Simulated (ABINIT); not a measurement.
# MgO (Fm-3m): changed settings of a GW run in ABINIT, part 2 of 2

A base run on MgO (Fm-3m), then changed inputs.

ABINIT 10.8.3.22 (patched build); PBEsol and many-body steps on it, plane waves. Known limits of the many-body steps: not at the basis limit; coarse k mesh.

So far. Step 2 (Screening, 4×4×4 mesh, 19 bands, screening to 108.8 eV): Local fields lower ε∞ by 6 %. On a Γ-centred mesh this coarse the value itself is usually too large, while a short band sum pulls it down. Step 3 (Base): The gap on the mesh goes from 4.79 eV to 7.21 eV, a correction of +2.42 eV.

### 6. Broadening of the poles

Level of this step: G0W0 on PBEsol, plane waves, norm-conserving pseudopotentials (ABINIT).

run.abi reads:

```
acell 3*1.0 Angstrom
rprim 
  -0.000000000000 2.097001392700 2.097001392700
  2.097001392700 0.000000000000 2.097001392700
  2.097001392700 2.097001392700 0.000000000000
ntypat 2
znucl 12 8
natom 2
typat 1 2
xred 
  0.000000000000 0.000000000000 0.000000000000
  0.500000000000 0.500000000000 0.500000000000
pp_dirpath "pseudos"
pseudos "Mg.upf, O.upf"
ecut 38
ngkpt 4 4 4
nshiftk 1
shiftk 0 0 0
kptopt 1
chksymbreak 0
istwfk *1
occopt 1
irdwfk 1
optdriver 4
nband 19
gwcalctyp 0
ecutsigx 38
symsigma 1
nkptgw 1
kptgw 
  0.0000000000 0.0000000000 0.0000000000
bdgw 
  6 12
ecuteps 4
irdscr 1
ppmodel 1
zcut 0.5 eV
indata_prefix "in"
outdata_prefix "out"
tmpdata_prefix "tmp"
```

Launch:

```console
$ abinit run.abi > log
```

The program printed:

```text
.Version 10.8.3.22 of ABINIT. v10.8.2 released Aug 2026.

 Symmetries : space group Fm -3 m (#225); Bravais cF (face-center cubic)
[... echo of the input left out ...]
== DATASET  1 ==================================================================
-   mpi_nproc: 1, omp_nthreads: -1 (-1 if OMP is not activated)

--- !DatasetInfo
iteration_state: {dtset: 1, }
dimensions: {natom: 2, nkpt: 8, mband: 19, nsppol: 1, nspinor: 1, nspden: 1, mpw: 1411, }
cutoff_energies: {ecut:  38.0, pawecutdg:  -1.0, }
[...]
10  20.587  -9.931  -3.721  -3.615   0.865  -0.156  -7.686   2.245  22.833
       11  20.587  -9.931  -3.721  -3.615   0.865  -0.156  -7.686   2.245  22.833
       12  20.587  -9.931  -3.721  -3.615   0.865  -0.156  -7.686   2.245  22.833

== END DATASET(S) ==============================================================
================================================================================

 -outvars: echo values of variables after computation  --------
           etotal      0.0000000000E+00
            nband          19
             nkpt           8
          spgroup         225
 [... the other variables as echoed above ...]

 Calculation completed.
```

Elapsed: 2.4 s, on 1 MPI rank of AMD EPYC 7R32 (Zen 2), shared host; peak memory 0.11 GiB.

Numbers from this step:

| Item | Value |
| --- | --- |
| G0W0 gap on the points computed | 7.207 eV |
| starting gap on the mesh | 4.791 eV |
| k of the valence top | 0, 0, 0 |
| k of the conduction bottom | 0, 0, 0 |
| least direct G0W0 gap on the computed points | 7.207 eV |

Against G0W0 in ABINIT (4×4×4 mesh, 19 bands, screening to 108.8 eV, Godby-Needs plasmon pole), the gap moves by +0.000 eV.

### 7. Fewer bands in the self-energy

Changes to run.abi since step 6:

```diff
@@ -24,3 +24,3 @@
 optdriver 4
-nband 19
+nband 17
 gwcalctyp 0
@@ -36,3 +36,2 @@
 ppmodel 1
-zcut 0.5 eV
 indata_prefix "in"
```

Launch:

```console
$ abinit run.abi > log
```

The program printed:

```text
.Version 10.8.3.22 of ABINIT. v10.8.2 released Aug 2026.

 Symmetries : space group Fm -3 m (#225); Bravais cF (face-center cubic)
[... echo of the input left out ...]
== DATASET  1 ==================================================================
-   mpi_nproc: 1, omp_nthreads: -1 (-1 if OMP is not activated)

--- !DatasetInfo
iteration_state: {dtset: 1, }
dimensions: {natom: 2, nkpt: 8, mband: 17, nsppol: 1, nspinor: 1, nspden: 1, mpw: 1411, }
cutoff_energies: {ecut:  38.0, pawecutdg:  -1.0, }
electrons: {nelect:   1.60000000E+01, charge:   0.00000000E+00, occopt:   1.00000000E+00, tsmear:   1.00000000E-02, }

 SIGMA: Calculation of the GW corrections

 Based on a program developped by R.W. Godby, V. Olevano, G. Onida, and L. Reining.
 Incorporated in ABINIT by V. Olevano, G.-M. Rignanese, and M. Torrent.
.Using double precision arithmetic ; gwpc =  8

[... cell and pseudopotentials left out ...]
--------------------------------------------------------------------------------

 ==== K-mesh for the wavefunctions ====
 Number of points in the irreducible wedge :     8
[... list of points left out ...]
 Together with 48 symmetry operations and time-reversal symmetry
 yields    64 points in the full Brillouin Zone.

 ==== Q-mesh for screening function ====
 Number of points in the irreducible wedge :     8
[... list of points left out ...]
 Together with 48 symmetry operations and time-reversal symmetry
 yields    64 points in the full Brillouin Zone.

 vcoul_init : cutoff-mode = AUXILIARY_FUNCTION
 q-points for optical limit:   1
     1)      0.000010    0.000020    0.000030
 setmesh: FFT mesh size selected  =    32x   32x   32
          total number of points  =        32768

 Number of electrons calculated from density =   16.0000; Expected =   16.0000
[...]
number of q-points in BZ                           64
 number of frequencies for dSigma/dE                 9
 frequency step for dSigma/dE [eV]                0.25
 number of omega for Sigma on real axis              0
 max omega for Sigma on real axis  [eV]           0.00
 zcut for avoiding poles [eV]                     0.10

 EPSILON^-1 parameters (SCR file):
 dimension of the eps^-1 matrix on file             59
 dimension of the eps^-1 matrix used                59
 number of plane-waves for wavefunctions          1411
 number of bands                                    19
 number of q-points in IBZ                           8
 number of frequencies                               2
 number of real frequencies                          1
 number of imag frequencies                          1

 matrix elements of self-energy operator (all in [eV])

 Perturbative Calculation

--- !SelfEnergy_ee
iteration_state: {dtset: 1, }
kpoint     : [   0.000,    0.000,    0.000, ]
spin       : 1
KS_gap     :    4.791
QP_gap     :    7.174
Delta_QP_KS:    2.383
data: !SigmaeeData |
     Band     E0 <VxcDFT>   SigX SigC(E0)      Z dSigC/dE  Sig(E)    E-E0       E
        6   4.726 -19.932 -25.529   4.776   0.808  -0.237 -20.596  -0.664   4.062
        7   4.726 -19.932 -25.529   4.776   0.808  -0.237 -20.596  -0.664   4.062
        8   4.726 -19.932 -25.529   4.776   0.808  -0.237 -20.596  -0.664   4.062
        9   9.517 -13.775  -8.863  -2.902   0.855  -0.169 -12.056   1.719  11.236
       10  20.587  -9.931  -3.721  -3.402   0.870  -0.150  -7.489   2.442  23.030
       11  20.587  -9.931  -3.721  -3.402   0.870  -0.150  -7.489   2.442  23.030
       12  20.587  -9.931  -3.721  -3.402   0.870  -0.150  -7.489   2.442  23.030

== END DATASET(S) ==============================================================
================================================================================

 -outvars: echo values of variables after computation  --------
           etotal      0.0000000000E+00
            nband          17
             nkpt           8
          spgroup         225
 [... the other variables as echoed above ...]

 Calculation completed.
```

It took 2.4 s on 1 MPI rank; peak memory 0.11 GiB.

Numbers from this step:

```
G0W0 gap on the points computed              : 7.174 eV
starting gap on the mesh                     : 4.791 eV
k of the valence top                         : 0, 0, 0
k of the conduction bottom                   : 0, 0, 0
Z at the valence top                         : 0.808
Z at the conduction bottom                   : 0.855
least direct G0W0 gap on the computed points : 7.174 eV
```

### 8. Exchange cutoff of one hartree

Changes to run.abi since step 7:

```diff
@@ -24,5 +24,5 @@
 optdriver 4
-nband 17
+nband 19
 gwcalctyp 0
-ecutsigx 38
+ecutsigx 1
 symsigma 1
```

Launch:

```console
$ abinit run.abi > log
```

The program printed:

```text
.Version 10.8.3.22 of ABINIT. v10.8.2 released Aug 2026.

 Symmetries : space group Fm -3 m (#225); Bravais cF (face-center cubic)
[... echo of the input left out ...]
== DATASET  1 ==================================================================
-   mpi_nproc: 1, omp_nthreads: -1 (-1 if OMP is not activated)

--- !DatasetInfo
iteration_state: {dtset: 1, }
dimensions: {natom: 2, nkpt: 8, mband: 19, nsppol: 1, nspinor: 1, nspden: 1, mpw: 1411, }
cutoff_energies: {ecut:  38.0, pawecutdg:  -1.0, }
electrons: {nelect:   1.60000000E+01, charge:   0.00000000E+00, occopt:   1.00000000E+00, tsmear:   1.00000000E-02, }

 SIGMA: Calculation of the GW corrections

 Based on a program developped by R.W. Godby, V. Olevano, G. Onida, and L. Reining.
 Incorporated in ABINIT by V. Olevano, G.-M. Rignanese, and M. Torrent.
.Using double precision arithmetic ; gwpc =  8

[... cell and pseudopotentials left out ...]
--------------------------------------------------------------------------------

 ==== K-mesh for the wavefunctions ====
 Number of points in the irreducible wedge :     8
[... list of points left out ...]
 Together with 48 symmetry operations and time-reversal symmetry
 yields    64 points in the full Brillouin Zone.

 ==== Q-mesh for screening function ====
 Number of points in the irreducible wedge :     8
[... list of points left out ...]
 Together with 48 symmetry operations and time-reversal symmetry
 yields    64 points in the full Brillouin Zone.

 vcoul_init : cutoff-mode = AUXILIARY_FUNCTION
 q-points for optical limit:   1
     1)      0.000010    0.000020    0.000030
 setmesh: FFT mesh size selected  =    18x   18x   18
          total number of points  =         5832

 Number of electrons calculated from density =   16.0000; Expected =   16.0000
[...]
number of q-points in BZ                           64
 number of frequencies for dSigma/dE                 9
 frequency step for dSigma/dE [eV]                0.25
 number of omega for Sigma on real axis              0
 max omega for Sigma on real axis  [eV]           0.00
 zcut for avoiding poles [eV]                     0.10

 EPSILON^-1 parameters (SCR file):
 dimension of the eps^-1 matrix on file             59
 dimension of the eps^-1 matrix used                 9
 number of plane-waves for wavefunctions          1411
 number of bands                                    19
 number of q-points in IBZ                           8
 number of frequencies                               2
 number of real frequencies                          1
 number of imag frequencies                          1

 matrix elements of self-energy operator (all in [eV])

 Perturbative Calculation

--- !SelfEnergy_ee
iteration_state: {dtset: 1, }
kpoint     : [   0.000,    0.000,    0.000, ]
spin       : 1
KS_gap     :    4.791
QP_gap     :    5.319
Delta_QP_KS:    0.528
data: !SigmaeeData |
     Band     E0 <VxcDFT>   SigX SigC(E0)      Z dSigC/dE  Sig(E)    E-E0       E
        6   4.726 -19.932 -17.108   3.640   0.854  -0.172 -14.414   5.518  10.244
        7   4.726 -19.932 -17.108   3.640   0.854  -0.172 -14.414   5.518  10.244
        8   4.726 -19.932 -17.108   3.640   0.854  -0.172 -14.414   5.518  10.244
        9   9.517 -13.775  -3.635  -3.208   0.872  -0.147  -7.729   6.046  15.562
       10  20.587  -9.931  -2.231  -3.517   0.874  -0.144  -6.276   3.655  24.242
       11  20.587  -9.931  -2.231  -3.517   0.874  -0.144  -6.276   3.655  24.242
       12  20.587  -9.931  -2.231  -3.517   0.874  -0.144  -6.276   3.655  24.242

== END DATASET(S) ==============================================================
================================================================================

 -outvars: echo values of variables after computation  --------
           etotal      0.0000000000E+00
            nband          19
             nkpt           8
          spgroup         225
 [... the other variables as echoed above ...]

 Calculation completed.
```

Wall time 1.9 s (1 MPI rank); peak memory 0.09 GiB.

The run ended normally, though the input holds a fault or crude settings.

The fault put into this input: exchange cutoff of one hartree. It printed a gap of 5.32 eV, an artefact of the input.

### 9. Side by side

Times are wall times on 1 MPI rank of AMD EPYC 7R32 (Zen 2), shared host, good to a factor of about two. A run's time includes the screening step that it read.

| run | mesh | bands | screening cutoff (eV) | DFT gap (eV) | gap on the mesh (eV) | direct (eV) | ε∞ used | time |
| --- | --- | --- | --- | --- | --- | --- | --- | --- |
| base | 4×4×4 | 19 | 108.8 | 4.791 | 7.207 | 7.207 | 3.24 | 6.6 s |
| scissors in G | 4×4×4 | 19 | 108.8 | 4.791 | 7.308 | 7.308 | 3.24 | 6.6 s |
| exchange cutoff | 4×4×4 | 19 | 108.8 | 4.791 | 7.141 | 7.141 | 3.24 | 6.5 s |
| broadening of the poles | 4×4×4 | 19 | 108.8 | 4.791 | 7.207 | 7.207 | 3.24 | 6.6 s |
| fewer bands in the self-energy | 4×4×4 | 17 | 108.8 | 4.791 | 7.174 | 7.174 | 3.24 | 6.6 s |

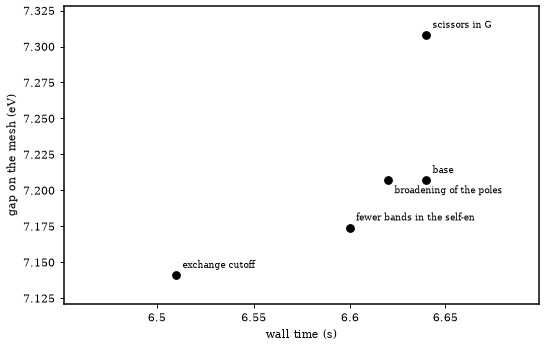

Result against wall time.

### 10. Summary of results

| Property | Result |
| --- | --- |
| base | 7.207 eV |
| scissors in G | 7.308 eV |
| exchange cutoff | 7.141 eV |
| broadening of the poles | 7.207 eV |
| fewer bands in the self-energy | 7.174 eV |
| known limits | not at the basis limit; coarse k mesh |

What this shows: Scissors in G: +0.101 eV against base (keys changed: mbpt_sciss). Exchange cutoff: −0.066 eV against base (keys changed: ecutsigx). Broadening of the poles: no change against base (keys changed: zcut). Fewer bands in the self-energy: −0.033 eV against base (keys changed: nband). Bands and cutoff are finite, so the gap is not at the basis limit. The miss can reach some tenths of an eV and take either sign; the mesh is an error of its own. In the G0W0 runs levels were corrected at 1 k point alone, so a gap called «on the mesh» is the least over those, and an edge elsewhere would be missed. The 4×4×4 mesh is coarse for this cell, which bears on the long-range parts of exchange and screening.

[Paths, hosts, dates, memory and timing lines, banners, echoed tables and standing remarks are left out of the program output.]

[Logs are printed without paths, hosts, clocks, repeated set-up lines and the standing remarks that a program may print on its own settings, such as how far it seeks lower states.]

[Runs of the session that timed out or met a known fault of the program may be left out.]

[Hosts, paths, dates, database ids (printed as entryN), source tags and the programs' standing remarks are cut or masked in the printed files.]

[G0W0 gaps are taken among the corrected bands and points alone; a level outside them can change the order at an edge.]

[Where the unnamed code stands beside ABINIT at settings called matched, ABINIT's density can come from a denser mesh and the files from another edition; pairs whose starting gaps differed by over 0.03 eV were left out, so agreement reads better than it is.]
